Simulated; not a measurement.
# C3H6FNSi: single points with varied inputs

Aim: run C3H6FNSi under a spread of inputs, and see what each costs and gives.

Method: the settings change from run to run; program: unnamed code, Gaussian basis.

### Step 1. The relaxed structure

The structure was relaxed beforehand with PBE0-D4 in a triple-zeta def2 set.

12 atoms, charge 0, spin multiplicity 1.

Atoms are counted from 1 here; the program's logs count them from 0.

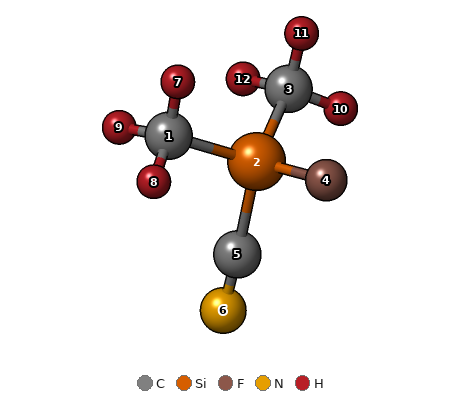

The structure; carbon grey, silicon orange, fluorine brown, nitrogen amber, hydrogen red; atoms are numbered from 1 in the order of the file.

### Step 2. wB97X-V/def2-mTZVPP

This run has atoms shaken by 0.03 Å, the search for lower states set to light.

The input, in.yaml:

```yaml
crystal:
  periodic: [false, false, false]
  atoms:
    - {symbol: C, position_ang: [-1.260323, -0.549835, 0.930366]}
    - {symbol: Si, position_ang: [-0.202066, -0.014645, -0.452589]}
    - {symbol: C, position_ang: [1.615873, -0.331439, -0.285637]}
    - {symbol: F, position_ang: [-0.720588, -0.592885, -1.811458]}
    - {symbol: C, position_ang: [-0.417086, 1.798078, -0.593385]}
    - {symbol: N, position_ang: [-0.577868, 2.966321, -0.679099]}
    - {symbol: H, position_ang: [-1.156128, -1.688308, 1.072962]}
    - {symbol: H, position_ang: [-2.295456, -0.360274, 0.738208]}
    - {symbol: H, position_ang: [-0.959250, -0.098093, 1.904679]}
    - {symbol: H, position_ang: [2.170377, 0.024355, -1.172786]}
    - {symbol: H, position_ang: [1.758050, -1.362442, -0.173296]}
    - {symbol: H, position_ang: [2.004832, 0.116454, 0.622369]}
basis:
  gaussian: {orbitals: def2-mTZVPP}
hamiltonian: {xc: {name: wB97X-V}}
scf: {lower_state_search: light}
```

On the command line:

```bash
$ dft run in.yaml --threads 4 --pin off --events-out ev --progress --plain --max-ram 10444MiB
```

The program printed:

```text
Functional definition: wB97X-V
  name "wB97X-V"
  cite "Mardirossian & Head-Gordon, Phys. Chem. Chem. Phys. 16, 9904 (2014) doi:10.1039/C3CP54374A"
  cite "Becke, J. Chem. Phys. 107, 8554 (1997) doi:10.1063/1.475007"
  cite "Vydrov & Van Voorhis, J. Chem. Phys. 133, 244103 (2010) doi:10.1063/1.3521275"
  parameter omega = 0.3/bohr
  parameter cx = 0.167
  parameter cx1 = 0.603
  parameter cx2 = 1.194
  parameter css0 = 0.556
  parameter css1 = -0.257
  parameter cos0 = 1.219
  parameter cos1 = -1.850
  parameter b = 6.0
  parameter c = 0.01
  exchange = spin_sum(e_x_unif_sr(omega)*poly(b97_u_x, 1 - cx, cx1, cx2)) + cx*exact_x_sr(omega) + exact_x_lr(omega)
  correlation = spin_sum(e_c_pw_same_spin*poly(b97_u_same, css0, css1))
      + integral(e_c_pw_opposite_spin*poly(b97_u_opposite, cos0, cos1)) + vv10(b, c)
1450 factors; their error is unknown
391 factors; integrals over basis functions are off by at most 1.3e-5 eV
mean field evaluation 1: about -15288.9805 eV, gradient 5.5e1 eV
mean field evaluation 2: about -15289.4263 eV, gradient 5.6e1 eV
mean field evaluation 4: about -15294.7841 eV, gradient 3.0e0 eV
mean field evaluation 8: about -15294.8055 eV, gradient 5.3e-2 eV
mean field evaluation 16: about -15294.8430 eV, gradient 5.4e-5 eV
mean field -15294.84297282 eV, -562.0751120343 hartree, gradient 5.4e-5 eV, S^2 0.000000; 0 other end points of the search recorded, 0 dependent functions left out
reference -15294.84297096 eV, -562.0751119659 hartree; 27, 27 occupied and 135, 135 virtual orbitals, 1450 factors
Total energy: -15294.84297096 eV, -562.0751119659 hartree
```

Run time: 6 s. Hardware: 4 threads of Arm Neoverse V1, shared host.

### Step 3. wPBEh/cc-pVDZ

Options: charge +1, multiplicity 2, coordinates scaled by 1.05.

The input, in.yaml:

```yaml
crystal:
  periodic: [false, false, false]
  atoms:
    - {symbol: C, position_ang: [-1.313548, -0.601750, 0.986180]}
    - {symbol: Si, position_ang: [-0.196375, -0.005564, -0.480151]}
    - {symbol: C, position_ang: [1.698661, -0.355924, -0.280708]}
    - {symbol: F, position_ang: [-0.744943, -0.677316, -1.914758]}
    - {symbol: C, position_ang: [-0.439555, 1.921983, -0.684123]}
    - {symbol: N, position_ang: [-0.569530, 3.121910, -0.760183]}
    - {symbol: H, position_ang: [-1.216843, -1.735765, 1.132122]}
    - {symbol: H, position_ang: [-2.414990, -0.354814, 0.785329]}
    - {symbol: H, position_ang: [-1.003514, -0.085520, 1.962997]}
    - {symbol: H, position_ang: [2.281807, 0.029308, -1.189569]}
    - {symbol: H, position_ang: [1.892150, -1.482120, -0.176374]}
    - {symbol: H, position_ang: [2.107635, 0.167612, 0.654936]}
basis:
  gaussian: {orbitals: cc-pVDZ}
total_charge: 1
magnetization: {spin_polarized: true, initial_magnetization: 1}
hamiltonian: {xc: {name: wPBEh}}
output: {forces: true}
```

The command is unchanged.

The program printed, cut to the lines that bear on the results:

```text
Functional definition: wPBEh
  name "wPBEh"
  cite "Heyd, Scuseria & Ernzerhof, J. Chem. Phys. 118, 8207 (2003) doi:10.1063/1.1564060"
  cite "Krukau, Vydrov, Izmaylov & Scuseria, J. Chem. Phys. 125, 224106 (2006) doi:10.1063/1.2404663"
  cite "Heyd & Scuseria, J. Chem. Phys. 120, 7274 (2004) doi:10.1063/1.1668634"
  cite "Ernzerhof & Perdew, J. Chem. Phys. 109, 3313 (1998) doi:10.1063/1.476928"
  cite "Perdew, Burke & Ernzerhof, Phys. Rev. Lett. 77, 3865 (1996) doi:10.1103/PhysRevLett.77.3865"
  parent pbe
[...]
1103 factors; integrals over basis functions are off by at most 1.1e-3 eV
108 factors; integrals over basis functions are off by at most 3.5e-7 eV
[...]
mean field -15273.57852288 eV, -561.2936579125 hartree, gradient 2.7e-5 eV, S^2 0.763348; 7 other end points of the search recorded, 0 dependent functions left out
[...]
Atom 2 at     1.698661    -0.355924    -0.280708 Å, force     1.999474    -0.404588     0.622277 eV/Å
Atom 3 at    -0.744943    -0.677316    -1.914758 Å, force     0.602022     0.709343     1.568911 eV/Å
Atom 4 at    -0.439555     1.921983    -0.684123 Å, force    -0.071866     1.176158     0.057480 eV/Å
Atom 5 at    -0.569530     3.121910    -0.760183 Å, force     0.299990    -2.772025     0.175054 eV/Å
Atom 6 at    -1.216843    -1.735765     1.132122 Å, force     0.185137     1.308036    -0.503742 eV/Å
Atom 7 at    -2.414990    -0.354814     0.785329 Å, force     1.357679    -0.049619    -0.297319 eV/Å
Atom 8 at    -1.003514    -0.085520     1.962997 Å, force    -0.093757    -0.447193    -1.306872 eV/Å
Atom 9 at     2.281807     0.029308    -1.189569 Å, force    -1.141158    -0.254290     0.753183 eV/Å
Atom 10 at     1.892150    -1.482120    -0.176374 Å, force    -0.666373     1.238549    -0.144733 eV/Å
Atom 11 at     2.107635     0.167612     0.654936 Å, force    -0.802150    -0.504129    -1.009400 eV/Å
Dipole moment:     0.376180    -0.488130     0.799683 e Å
```

Run time: 8.5 s. Hardware: 4 threads of Arm Neoverse V1, shared host.

Largest force 2.794 eV/Å, ⟨S²⟩ 0.763.

### Step 4. wB97/def2-TZVP

Set apart from the defaults: atoms shaken by 0.15 Å, high accuracy.

The input, in.yaml:

```yaml
crystal:
  periodic: [false, false, false]
  atoms:
    - {symbol: C, position_ang: [-1.377946, -0.313862, 1.154117]}
    - {symbol: Si, position_ang: [-0.193226, 0.021300, -0.775459]}
    - {symbol: C, position_ang: [1.786645, -0.459108, -0.058574]}
    - {symbol: F, position_ang: [-0.503750, -0.511988, -1.922288]}
    - {symbol: C, position_ang: [-0.441449, 2.094888, -0.677860]}
    - {symbol: N, position_ang: [-0.249242, 2.861211, -0.810945]}
    - {symbol: H, position_ang: [-1.031071, -1.899522, 1.155004]}
    - {symbol: H, position_ang: [-2.280102, -0.389541, 0.813910]}
    - {symbol: H, position_ang: [-1.132038, -0.071753, 1.953878]}
    - {symbol: H, position_ang: [2.008716, 0.101210, -1.190995]}
    - {symbol: H, position_ang: [1.803950, -1.149109, -0.170277]}
    - {symbol: H, position_ang: [1.991016, 0.351704, 0.540390]}
basis:
  gaussian: {orbitals: def2-TZVP}
hamiltonian: {xc: {name: wB97}}
accuracy: high
output: {forces: true}
```

Same command.

The program printed, cut to the lines that bear on the results:

```text
Functional definition: wB97
  name "wB97"
  cite "Chai & Head-Gordon, J. Chem. Phys. 128, 084106 (2008) doi:10.1063/1.2834918"
  cite "Becke, J. Chem. Phys. 107, 8554 (1997) doi:10.1063/1.475007"
[...]
  # The coefficients of nought are those of the uniform gas.
[...]
      + integral(e_c_pw_opposite_spin*poly(b97_u_opposite, 1, cos1, cos2, cos3, cos4))
4011 factors; integrals over basis functions are off by at most 3.2e-8 eV
805 factors; integrals over basis functions are off by at most 1.0e-8 eV
[...]
mean field -15263.06487754 eV, -560.9072885727 hartree, gradient 4.1e-8 eV, S^2 0.000000; 0 other end points of the search recorded, 0 dependent functions left out
[...]
reference -15263.06487635 eV, -560.9072885289 hartree; 27, 27 occupied and 201, 201 virtual orbitals, 4011 factors
Total energy: -15263.06487635 eV, -560.9072885289 hartree
[...]
Atom 2 at     1.786645    -0.459108    -0.058574 Å, force    -5.932941    49.680898    -1.204894 eV/Å
Atom 3 at    -0.503750    -0.511988    -1.922288 Å, force    -6.123580    -9.763060   -21.120358 eV/Å
Atom 4 at    -0.441449     2.094888    -0.677860 Å, force   -33.575916  -144.244878    22.565901 eV/Å
Atom 5 at    -0.249242     2.861211    -0.810945 Å, force    34.582982   141.812358   -23.759263 eV/Å
Atom 6 at    -1.031071    -1.899522     1.155004 Å, force    -0.980965     4.277932     0.168693 eV/Å
Atom 7 at    -2.280102    -0.389541     0.813910 Å, force    -5.897215    -0.056036    -1.106848 eV/Å
Atom 8 at    -1.132038    -0.071753     1.953878 Å, force     4.201040     4.605657    13.115399 eV/Å
Atom 9 at     2.008716     0.101210    -1.190995 Å, force     0.503838    -1.742342     2.746713 eV/Å
Atom 10 at     1.803950    -1.149109    -0.170277 Å, force     2.482309   -47.560815    -5.895324 eV/Å
Atom 11 at     1.991016     0.351704     0.540390 Å, force     0.871006     0.565365     2.291011 eV/Å
Dipole moment:     0.000663    -0.683120    -0.185107 e Å
```

Run time: 32 s. Hardware: 4 threads of Arm Neoverse V1, shared host; peak memory 1.8 GiB.

Largest force 149.810 eV/Å, dipole 3.40 D.

### Step 5. BLYP/def2-SVP

Options: D3(BJ) dispersion, relativity set to none.

The input, in.yaml:

```yaml
crystal:
  periodic: [false, false, false]
  atoms:
    - {symbol: C, position_ang: [-1.250998, -0.573096, 0.939219]}
    - {symbol: Si, position_ang: [-0.187024, -0.005299, -0.457286]}
    - {symbol: C, position_ang: [1.617772, -0.338975, -0.267341]}
    - {symbol: F, position_ang: [-0.709470, -0.645063, -1.823579]}
    - {symbol: C, position_ang: [-0.418624, 1.830460, -0.651546]}
    - {symbol: N, position_ang: [-0.542409, 2.973248, -0.723983]}
    - {symbol: H, position_ang: [-1.158898, -1.653110, 1.078212]}
    - {symbol: H, position_ang: [-2.299991, -0.337918, 0.747933]}
    - {symbol: H, position_ang: [-0.955728, -0.081448, 1.869521]}
    - {symbol: H, position_ang: [2.173150, 0.027912, -1.132922]}
    - {symbol: H, position_ang: [1.802048, -1.411543, -0.167975]}
    - {symbol: H, position_ang: [2.007272, 0.159631, 0.623749]}
basis:
  gaussian: {orbitals: def2-SVP}
hamiltonian: {xc: {name: BLYP}, dispersion: d3bj, pseudopotentials: {relativity: none}}
```

Launched as before.

The program printed:

```text
Functional definition: BLYP
  name "BLYP"
  cite "Becke, Phys. Rev. A 38, 3098 (1988) doi:10.1103/PhysRevA.38.3098"
  cite "Lee, Yang & Parr, Phys. Rev. B 37, 785 (1988) doi:10.1103/PhysRevB.37.785"
  parameter beta = 0.0042
  parameter a = 0.04918
  parameter b = 0.132
  parameter c = 0.2533
  parameter d = 0.349
  exchange = b88_x(beta = beta)
  correlation = lyp_c(a = a, b = b, c = c, d = d)
1338 factors; their error is unknown
mean field evaluation 1: about -15267.3113 eV, gradient 8.7e1 eV
mean field evaluation 2: about -15241.9106 eV, gradient 1.3e2 eV
mean field evaluation 4: about -15284.7467 eV, gradient 6.8e0 eV
mean field evaluation 8: about -15284.8464 eV, gradient 3.1e-1 eV
mean field evaluation 16: about -15284.7701 eV, gradient 1.4e-4 eV
mean field -15284.77010260 eV, -561.7049408811 hartree, gradient 7.5e-5 eV, S^2 0.000000; 0 other end points of the search recorded, 0 dependent functions left out
reference -15284.77043683 eV, -561.7049531639 hartree; 27, 27 occupied and 91, 91 virtual orbitals, 1338 factors
Total energy: -15285.33985507 eV, -561.7258788984 hartree
```

Run time: 1.1 s. Hardware: 4 threads of Arm Neoverse V1, shared host.

### Step 6. r2SCAN0/cc-pVTZ

Set apart from the defaults: the search for lower states set to light.

in.yaml, as its differences from that of step 5:

```diff
@@ -16,3 +16,4 @@
 basis:
-  gaussian: {orbitals: def2-SVP}
-hamiltonian: {xc: {name: BLYP}, dispersion: d3bj, pseudopotentials: {relativity: none}}
+  gaussian: {orbitals: cc-pVTZ}
+hamiltonian: {xc: {name: r2SCAN0}}
+scf: {lower_state_search: light}
```

Launched as before.

The program printed, cut to the lines that bear on the results:

```text
Functional definition: r2SCAN0
  name "r2SCAN0"
  cite "Bursch, Neugebauer, Ehlert & Grimme, J. Chem. Phys. 156, 134105 (2022) doi:10.1063/5.0086040"
  cite "Furness, Kaplan, Ning, Perdew & Sun, J. Phys. Chem. Lett. 11, 8208 (2020) doi:10.1021/acs.jpclett.0c02405"
  cite "Furness, Kaplan, Ning, Perdew & Sun, J. Phys. Chem. Lett. 11, 9248 (2020) doi:10.1021/acs.jpclett.0c03077"
  parent r2scan
[...]
1487 factors; their error is unknown
[...]
mean field -15293.21504425 eV, -562.0152867628 hartree, gradient 3.3e-5 eV, S^2 0.000000; 0 other end points of the search recorded, 0 dependent functions left out
reference -15293.21505309 eV, -562.0152870876 hartree; 27, 27 occupied and 241, 241 virtual orbitals, 1487 factors
Total energy: -15293.21505309 eV, -562.0152870876 hartree
```

Run time: 5.5 s. Hardware: 4 threads of Arm Neoverse V1, shared host.

(Part 1 of 2 ends here.)
